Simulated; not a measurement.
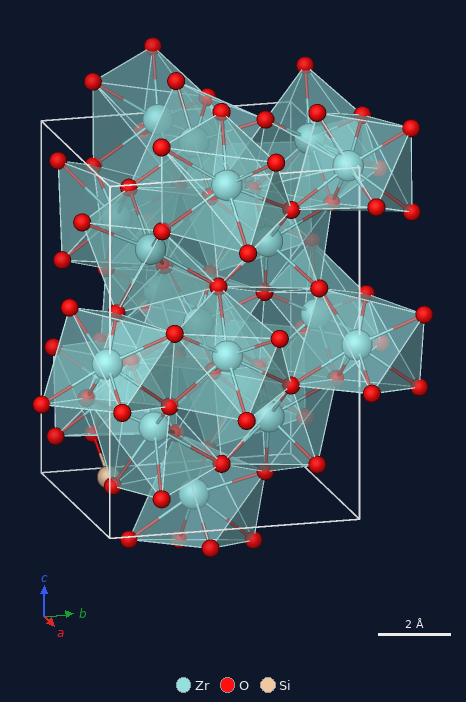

Figure 1. The structure (polyhedral view of the cell of the calculation, seen slightly off an axis; polyhedra are completed across the faces of the cell). An atom can appear more than once, as a periodic image.

**Run report: Zr$_{16}$SiO$_{32}$ (charge +1), single-point calculation (part 1 of 3)**

- system: Zr$_{16}$SiO$_{32}$ (defect cell, 49 atoms in the cell, total charge +1)
- method: DFT PBE, scalar-relativistic, plane waves, PAW, spin-polarised

The structure derives from an entry of the Crystallography Open Database.

**The program's output**
```
Engine: dft, x86_64-unknown-linux-gnu
Pseudopotentials: kind: paw
Pseudopotential: Zr, paw, valence charge 12, recommended cutoff 420 eV (normal), Zr.paw
Pseudopotential: O, paw, valence charge 6, recommended cutoff 420 eV (normal), O.paw
Pseudopotential: Si, paw, valence charge 4, recommended cutoff 420 eV (normal), Si.paw
Functional definition: PBE
  parameter kappa = 0.804
  parameter beta = 0.06672455060314922
  exchange = pbe_x(kappa = kappa, mu = beta*pi^2/3)
  correlation = pbe_c(beta = beta)
Crystal: 49 atoms, lattice volume = 535.589 Å³
Basis set: ecut = 420 eV, 10397 PW (Γ), exchange–correlation on 100×100×144 points (8 copies of the dense FFT grid, shifted against one another)
Bands: 244, of which v1, the nominal top of the filled ones, is band 194 counted from 1 (193 counted from 0)
Symmetry: 1 space group operations
Space group: P1 (ITA 1), of the structure as read, at distance tolerance 8.1e-5 Å
Magnetic group: BNS 1.1 (UNI 1), of the structure as read, at distance tolerance 8.1e-5 Å
k-points: 4
Non-local potential: Zr, projectors of the file, l = 0: 3, l = 1: 2, l = 2: 2, l = 3: 2
Non-local potential: O, projectors of the file, l = 0: 2, l = 1: 2, l = 2: 1
Non-local potential: Si, projectors of the file, l = 0: 2, l = 1: 2, l = 2: 2
PAW form: soft (Blöchl's): semilocal exchange-correlation on the pseudo side does not see the compensation charge
PAW one-centre angular grid: Zr, 590 points (default); XC on 64 Gauss nodes
PAW one-centre angular grid: O, 110 points (default); XC on 64 Gauss nodes
PAW one-centre angular grid: Si, 110 points (default); XC on 64 Gauss nodes
Initial density: superposition of atomic densities (chi_scale 0.1, normalization cell, long waves kept (reshape's long-wave potential 0.21 eV rms))
Starting moments: Σ|m| = 2.5 μB on 5 of 49 sites
Initial wavefunctions: pseudopotential atomic-orbital guess
Functional: x = pbe(κ = 0.804, μ = 0.2195149727645171), c = pbe(β = 0.06672455060314922)
SCF iter   1: F=—  HF=-85818.760558 eV  |F-HF|=—  |Δ(HF+E_count)|=         —  Δρ=3.59e-2 (↑3.59e-2 ↓3.11e-2)  dr2=2.32e1  dr2_m=6.00e-1  M=0.962 μB ∫|m|=1.071 μB  β_m=0.30  ethr=3.10e-3  ⟨swp⟩=5.8  Hψ=7278  notcnv=0  defer=126
Mixer restart at iter 1: flushing history
preconditioner: auto → Resta (q_TF=auto, 2.584 Å⁻¹)  ε∞=4.2  [insulator: Δε(μ)=0.128 eV  Ē_g=16.792 eV  σ=0.050 eV  W_gap=0.93  n_scr=144 (ndim 8)  ℏωp=30.2 eV  f_vac=0.000  D(μ)=2.53/eV (n_scr^D=6)  ε∞_Penn≈4.2]
spin=Collinear: Resta preconditioning applied to the charge; magnetization (m = ρ↑ − ρ↓) channel mixes plain (no charge-response kernel on spin).
SCF iter   2: F=—  HF=-85818.419534 eV  |F-HF|=—  |Δ(HF+E_count)|=   3.41e-1  Δρ=2.26e-2 (↑2.25e-2 ↓2.26e-2)  dr2=9.23e0  dr2_m=3.34e-1  M=0.997 μB ∫|m|=1.088 μB  β_m=0.51  ethr=3.10e-3  ⟨swp⟩=3.0  Hψ=3176  notcnv=0  defer=342
SCF iter   3: F=—  HF=-85825.009913 eV  |F-HF|=—  |Δ(HF+E_count)|=    6.59e0  Δρ=9.18e-3 (↑8.24e-3 ↓9.18e-3)  dr2=1.48e0  dr2_m=4.43e-2  M=1.000 μB ∫|m|=1.085 μB  β_m=0.63  ethr=2.39e-3  ⟨swp⟩=2.5  Hψ=3236  notcnv=0  defer=342
SCF iter   4: F=—  HF=-85826.083710 eV  |F-HF|=—  |Δ(HF+E_count)|=    1.07e0  Δρ=3.53e-3 (↑3.53e-3 ↓3.27e-3)  dr2=1.41e-1  dr2_m=1.12e-3  M=1.000 μB ∫|m|=1.083 μB  β_m=0.68  ethr=3.83e-4  ⟨swp⟩=2.4  Hψ=3353  notcnv=0  defer=340
SCF iter   5: F=—  HF=-85826.135330 eV  |F-HF|=—  |Δ(HF+E_count)|=   5.16e-2  Δρ=1.18e-3 (↑1.18e-3 ↓1.12e-3)  dr2=3.09e-2  dr2_m=1.45e-4  M=1.000 μB ∫|m|=1.084 μB  β_m=0.71  ethr=3.65e-5  ⟨swp⟩=2.0  Hψ=3052  notcnv=0  defer=340
SCF iter   6: F=—  HF=-85826.146461 eV  |F-HF|=—  |Δ(HF+E_count)|=   1.11e-2  Δρ=4.05e-4 (↑3.83e-4 ↓4.05e-4)  dr2=2.81e-3  dr2_m=2.00e-5  M=1.000 μB ∫|m|=1.086 μB  β_m=0.81  ethr=7.99e-6  ⟨swp⟩=2.0  Hψ=2915  notcnv=0  defer=340
SCF iter   7: F=—  HF=-85826.150493 eV  |F-HF|=—  |Δ(HF+E_count)|=   4.03e-3  Δρ=2.82e-4 (↑2.71e-4 ↓2.82e-4)  dr2=1.44e-3  dr2_m=3.00e-6  M=1.000 μB ∫|m|=1.086 μB  β_m=0.72  ethr=7.26e-7  ⟨swp⟩=2.0  Hψ=2970  notcnv=0  defer=340
SCF iter   8: F=—  HF=-85826.150672 eV  |F-HF|=—  |Δ(HF+E_count)|=   1.79e-4  Δρ=6.28e-5 (↑6.28e-5 ↓5.98e-5)  dr2=6.99e-5  dr2_m=4.50e-7  M=1.000 μB ∫|m|=1.086 μB  β_m=0.81  ethr=3.71e-7  ⟨swp⟩=2.0  Hψ=2988  notcnv=0  defer=340
SCF iter   9: F=—  HF=-85826.150706 eV  |F-HF|=—  |Δ(HF+E_count)|=   3.39e-5  Δρ=2.56e-5 (↑2.56e-5 ↓2.43e-5)  dr2=1.03e-5  dr2_m=3.25e-8  M=1.000 μB ∫|m|=1.086 μB  β_m=0.80  ethr=1.81e-8  ⟨swp⟩=2.0  Hψ=2988  notcnv=0  defer=340
SCF iter  10: F=—  HF=-85826.150711 eV  |F-HF|=—  |Δ(HF+E_count)|=   4.98e-6  Δρ=1.29e-5 (↑1.29e-5 ↓1.27e-5)  dr2=3.01e-6  dr2_m=4.90e-9  M=1.000 μB ∫|m|=1.086 μB  β_m=0.74  ethr=2.65e-9  ⟨swp⟩=2.0  Hψ=2988  notcnv=0  defer=340
SCF iter  11: F=—  HF=-85826.150712 eV  |F-HF|=—  |Δ(HF+E_count)|=   9.09e-7  Δρ=5.64e-6 (↑5.44e-6 ↓5.64e-6)  dr2=5.13e-7  dr2_m=1.01e-9  M=1.000 μB ∫|m|=1.086 μB  β_m=0.67  ethr=7.77e-10  ⟨swp⟩=2.0  Hψ=2970  notcnv=0  defer=340
SCF iter  12: F=-85826.150712 eV  HF=-85826.150712 eV  |F-HF|=2.12e-8  |Δ(HF+E_count)|=   3.49e-9  Δρ=1.75e-6 (↑1.70e-6 ↓1.75e-6)  dr2=5.35e-8  dr2_m=3.59e-10  M=1.000 μB ∫|m|=1.086 μB  ethr=2.58e-11  ⟨swp⟩=10.1  Hψ=9229  notcnv=0
SCF 1 converged in 12 iterations: F = -85826.150712 eV  dr2 = 5.35e-8
  greatest PAW one-centre occupation: 0.995 electrons in one spin orbital (limit 2), on the Zr atom at site 6 (counted from 0), in its partial waves of l = 0
```

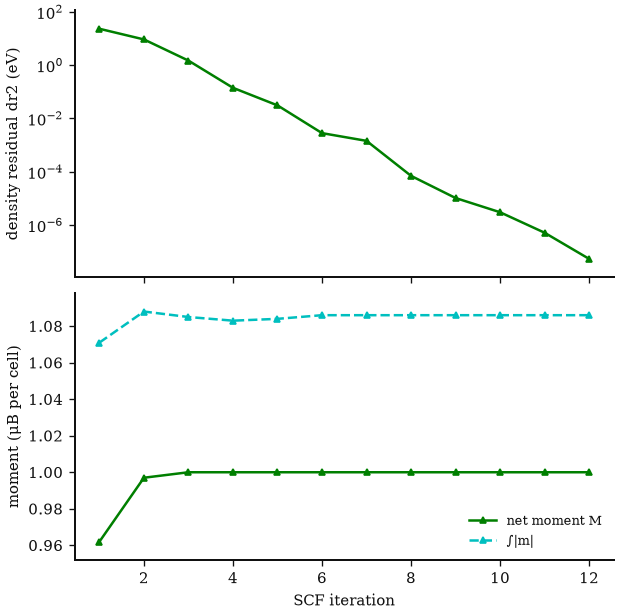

Figure 2. Convergence of the self-consistent field: density residual dr2 and magnetic moment against the SCF iteration. The residual falls at every step. The net moment stays at 1.0 μB per cell.

```
SCF converged after 12 iterations
Magnetization: 1.0000 μB (194.0000 up, 193.0000 down)
Absolute magnetization: 1.0911 μB (∫|ρ↑−ρ↓|, with the PAW one-centre terms)
Spin contamination: 0.0041 ħ² per cell (⟨S²⟩ above its minimum at these occupations)
Per-site moments (μB) at R_I (Å): [(0.0003369493040338851, 0.8310488472571601), (-0.0033752610284206556, 0.8367610121050018), (0.000579269697891113, 0.8339878625348648), (0.024405550356857906, 0.8327302266537896), (0.0008943528916953591, 0.838428019840297), (2.1183244014860744e-5, 0.8420435654530954), (0.05650422721503184, 0.8511471168761714), (0.0014132549444884667, 0.8539843852754835), (0.0019720603597789053, 0.8320462320506149), (0.003647330330526233, 0.8245933037398807), (0.000560274447163845, 0.864189015902225), (0.0011731350246101976, 0.8422934835394207), (0.005828511774620021, 0.8251364285245321), (0.0016943824271039667, 0.8489259761149897), (0.04209185185257328, 0.8624280775347758), (0.007361357864924586, 0.832390554252665), (0.002754791900407546, 0.86098375729281), (0.04453610057109598, 0.8368621991679476), (0.00010660170590290081, 0.8339878625348648), (0.0023046568883191877, 0.8327302266537896), (0.0017390243074824588, 0.8511471168761714), (0.0003464378505161443, 0.8788961704816775), (0.017651471599042765, 0.694592671245482), (-0.00036216092169644284, 0.832390554252665), (0.006735919916001162, 0.8810405193024279), (0.002630975246726133, 0.8645484703931827), (0.0027845614411239816, 0.8711106599803975), (0.0003182366117396835, 0.8422934835394207), (0.0022075652409190307, 0.8829550642863986), (0.0026995841893708346, 0.8584191052615874), (0.005342605854849839, 0.8624280775347758), (0.06058655037930147, 0.8251364285245321), (0.02731346089494307, 0.8654707878524631), (0.002259298223530094, 0.8628592160551811), (-5.449302580764766e-6, 0.8320462320506149), (0.0010796174059074682, 0.8245933037398807), (0.004755534430367645, 0.8919282667497949), (0.00299128330955352, 0.8589307171152838), (-0.0029213547206672994, 0.8547602581044339), (0.0003684293071128693, 0.8489259761149897), (0.0029342423409555473, 0.8821733117023584), (0.008983113539940872, 0.7090263176784679), (0.00753428105017275, 0.838428019840297), (0.0011270763622967092, 0.8420435654530954), (0.005800220020721863, 0.8800175001412036), (0.002113899938883474, 0.8739311523494644), (0.00497857173941424, 0.8310488472571601), (0.02869144492126219, 0.8367610121050018), (0.05221803050108191, 0.694592671245482)]
Free energy (F): -85826.150712 eV
Harris-Foulkes:  -85826.150712 eV  (|F-HF|=2.12e-8)
Internal energy: -85826.150712 eV  (E = F + TS)
E sigma→0 (E₀):  -85826.150712 eV
Fermi energy:    13.530387 eV
--- Per-component energies (eV) ---
  E_band       = -972.662202
  E_kinetic    = 11072.095285
  E_local      = -18494.460389  (includes V_loc(G=0)·N_el)
  E_nonlocal   = 2772.146944
  E_hartree    = 6128.943774
  E_xc         = -5047.782267
  E_vxc        = -6174.002861  (∫ρ·V_xc dr)
  E_paw        = -52818.312179  (= ΣΔE_a)
  E_vpaw       = -2406.413644  (= ΣTr[D̂ρ^β])
  E_aug_tail   = 0.079733  (compensation charges beyond the density's cutoff)
  E_ewald      = -29438.861614
  E_smearing   = -0.000000  (= −TS)
  E_closure    = 0.000000  (closes the sum)
  E_deformation_potential = 21.795956  (in the stress; not in F)
  Σ components = -85826.150712   (vs F -85826.150712, Δ=0.00e0)
--- Forces (eV/Å), atoms counted from 1 ---
  atom   1  Zr    -0.11884987     0.06928591    -0.33042467
  atom   2  Zr     1.17811137    -0.53205790     0.28667526
  atom   3  Zr     0.19329643     0.28549351     0.12610270
  atom   4  Zr     1.04367638     1.54275907    -0.19024846
  atom   5  Zr     0.11294332    -0.09214565    -0.02331682
  atom   6  Zr    -0.18162678     0.19639663     0.02026329
  atom   7  Zr    -1.30208067    -0.91126275     0.18866510
  atom   8  Zr    -0.05699461    -0.20645336     0.10844407
  atom   9  Zr     0.43444264     0.38158139    -0.02736922
  atom  10  Zr     0.48856783     0.22439522     0.17579079
  atom  11  Zr    -0.08754961    -0.14101500    -0.27695029
  atom  12  Zr     0.03869996     0.02096690     0.22688045
  atom  13  Zr    -1.26983491     0.38762142    -0.36377022
  atom  14  Zr    -0.26696436    -0.29359569    -0.01779705
  atom  15  Zr    -0.11967525    -0.20028482     1.62316017
  atom  16  Zr    -0.04380817     0.14198520    -0.66577506
  atom  17  O     -0.13974194    -0.12802302     0.10727927
  atom  18  O     -0.88397235    -0.15418612    -0.63645993
  atom  19  O     -0.01971614    -0.07877102     0.02059684
  atom  20  O     -0.16192198    -0.48202859    -0.33512390
  atom  21  O     -0.07588548     0.16607400    -0.20490535
  atom  22  O      0.02160568     0.04659826     0.01520448
  atom  23  O      0.57930023    -0.29299524    -0.44982787
  atom  24  O     -0.00480671     0.07924110     0.20926075
  atom  25  O     -0.58637728    -0.29490607     0.29861012
  atom  26  O     -0.23037733    -0.10263449    -0.32649103
  atom  27  O     -0.15288157    -0.04600307     0.18594036
  atom  28  O     -0.07299490    -0.03476501    -0.06686855
  atom  29  O      0.03905229    -0.04576227    -0.04918541
  atom  30  O      0.04298968     0.17403345     0.15131452
  atom  31  O      0.18010250     0.26276835    -0.15508183
  atom  32  O      1.99625563    -0.39766206     0.81420915
  atom  33  O      0.09466847    -0.98437937    -0.42032906
  atom  34  O     -0.11816380    -0.08910951     0.18145862
  atom  35  O     -0.05305971    -0.09679762     0.06653127
  atom  36  O     -0.06457263    -0.12117573     0.05984665
  atom  37  O     -0.05144468     0.10121865     0.01499581
  atom  38  O      0.22161524     0.11850883    -0.24210240
  atom  39  O     -0.05327350     0.08580360     0.08899204
  atom  40  O      0.10955629     0.07108002    -0.04960137
  atom  41  O     -0.08122782    -0.30868433    -0.17908711
  atom  42  O      0.06311736     0.15377518     0.29901843
  atom  43  O     -0.38507535    -0.00944905     0.01121008
  atom  44  O      0.06471321    -0.18727123    -0.14179011
  atom  45  O      0.38763031    -0.00841566     0.30054861
  atom  46  O      0.01049001     0.18775312    -0.02559048
  atom  47  O      0.31758381    -0.09411992     0.01106954
  atom  48  O     -0.10916043     0.67485122     0.10294633
  atom  49  Si    -0.92632549     0.96173239    -0.51692987
  max |Σ_I F_I| component: 5.53e-5 eV/Å
--- Band table (eV; the first three rows and the last of 8) ---
  k-point 0 ↑: bands = ["-36.0332", "-35.8929", "-35.7973", "-35.7488", "-35.7292", "-35.7196", "-35.7007", "-35.5994", "-35.5740", "-35.5599", "-35.5554", "-35.5371", "-35.5343", "-35.4597", "-35.4416", "-35.4383", "-14.6311", "-14.5241", "-14.4527", "-14.4176", "-14.3857", "-14.3688", "-14.3661", "-14.3227", "-14.2876", "-14.2082", "-14.1274", "-14.1173", "-14.0981", "-14.0788", "-14.0444", "-14.0050", "-13.9826", "-13.9583", "-13.9481", "-13.9395", "-13.9112", "-13.8872", "-13.8761", "-13.8638",
      "-13.8384", "-13.8323", "-13.8042", "-13.7834", "-13.7662", "-13.7562", "-13.7370", "-13.7092", "-13.7030", "-13.6882", "-13.6431", "-13.6340", "-13.6200", "-13.6072", "-13.5883", "-13.5783", "-13.5557", "-13.5410", "-13.5247", "-13.5201", "-13.5166", "-13.4963", "-13.4600", "-13.4342", "-7.3613", "-6.5286", "-5.8128", "-5.4007", "-5.2068", "-5.1739", "-5.0446", "-4.9455", "-4.9169", "-4.8709", "-4.8375", "-4.7843", "-4.7034", "-4.6399", "-4.5914", "-4.5532",
      "-4.4583", "-4.3749", "-4.2926", "-4.2369", "-4.1753", "-4.0998", "-3.9921", "-3.9222", "-3.8862", "-3.8605", "-3.8440", "-3.8010", "-3.7203", "-3.7102", "-3.6669", "-3.5780", "4.0032", "5.9888", "6.1556", "6.2851", "6.6269", "6.7980", "6.9112", "6.9874", "7.0967", "7.2066", "7.2602", "7.3476", "7.3835", "7.4042", "7.4708", "7.4974", "7.5494", "7.5872", "7.6043", "7.6890", "7.7443", "7.7914", "7.8099", "7.8881",
      "7.9734", "7.9770", "8.0461", "8.0879", "8.1137", "8.2187", "8.2306", "8.2682", "8.3803", "8.4762", "8.5054", "8.5583", "8.6721", "8.7119", "8.7745", "8.7936", "8.8708", "8.8941", "8.9421", "8.9926", "9.0436", "9.1680", "9.2734", "9.2958", "9.3137", "9.3495", "9.3923", "9.4582", "9.5078", "9.5504", "9.6062", "9.7043", "9.7180", "9.7409", "9.7964", "9.8287", "9.9223", "9.9775", "10.0042", "10.0811",
      "10.1526", "10.1876", "10.2041", "10.2540", "10.3163", "10.3460", "10.3750", "10.4278", "10.4509", "10.5093", "10.5766", "10.6115", "10.6357", "10.7262", "10.7467", "10.7924", "10.8027", "10.9257", "10.9391", "10.9784", "11.0234", "11.0626", "11.0915", "11.1358", "11.1658", "11.1781", "11.2892", "11.3800", "11.5291", "11.6380", "11.7512", "11.7894", "11.9404", "13.2549", "15.2940", "15.5681", "15.7924", "15.8877", "15.9399", "16.0467",
      "16.1302", "16.1680", "16.2941", "16.3047", "16.4089", "16.4758", "16.5074", "16.5267", "16.7045", "16.7610", "16.7840", "16.8330", "16.8942", "16.9462", "16.9711", "17.0074", "17.1143", "17.1839", "17.2408", "17.2611", "17.3294", "17.3749", "17.4306", "17.4829", "17.6275", "17.6405", "17.6858", "17.7564", "17.8182", "17.8535", "17.9143", "18.0493", "18.1423", "18.1675", "18.1913", "18.2349", "18.4041", "18.4200", "18.4559", "18.5128",
      "18.5632", "18.7036", "18.7542", "18.8917"]
```

The run behind this (49 atoms in its input) took 2 min of wall time on 4 threads of AMD EPYC 7R13 (Zen 3), with a peak memory of 2.9 GiB. Launch command: `dft run input.yaml --threads 4 --pin off --max-ram 10240MiB --backend cpu --events-out ev --progress --plain --runs-dir out`. The host was shared, and the program was a development build.
